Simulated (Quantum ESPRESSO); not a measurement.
# The band structure of RbNO₃

RbNO₃, trigonal, space group R32 (No. 155), with a = 6.160 Å and c = 9.259 Å. These bands were computed with LDA in Quantum ESPRESSO (a plane-wave cutoff of 544 eV and 6 × 6 × 6 k-points). Dots are the computed points. Zero is the top of the valence band.

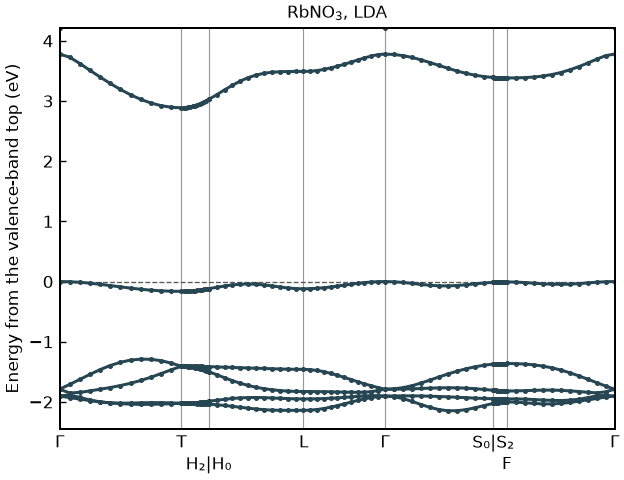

Along this path the valence-band top lies at Γ and the conduction-band bottom at T. That makes an indirect gap of 2.89 eV. Vertical transitions start at 3.05 eV, at T. Another maximum, at F, lies only 6 meV lower. The uppermost valence band stands alone and spans 0.2 eV. A gap of 1.1 eV parts them from the next set. LDA as a rule gives too small a gap, so the measured one is probably larger. The run says nothing on whether this crystal structure is the stable one.

| point | highest filled (eV) | lowest empty (eV) | difference (eV) |
| --- | --- | --- | --- |
| Γ | 0.00 | 3.78 | 3.78 |
| T | −0.16 | 2.89 | 3.05 |
| H₂ | −0.12 | 3.03 | 3.15 |
| H₀ | −0.12 | 3.03 | 3.15 |
| L | −0.12 | 3.49 | 3.61 |
| S₀ | −0.01 | 3.39 | 3.40 |
| S₂ | −0.01 | 3.39 | 3.40 |
| F | −0.01 | 3.38 | 3.39 |

Measured cost of this study's runs, whether or not they are used above (Quantum ESPRESSO's pw.x, LDA, RbNO3, 5 atoms, cutoff 544.2 eV), all on 4 MPI ranks of Arm Neoverse V1, shared host:

| run | k-mesh | wall time |
| --- | --- | --- |
| SCF | 6×6×6 | 11 s |
| bands at fixed density | – | 22 s |

Each time is that of one step. Some steps read the files of earlier runs, which need not all be listed here.

[This study's Quantum ESPRESSO runs used version 7.5.]
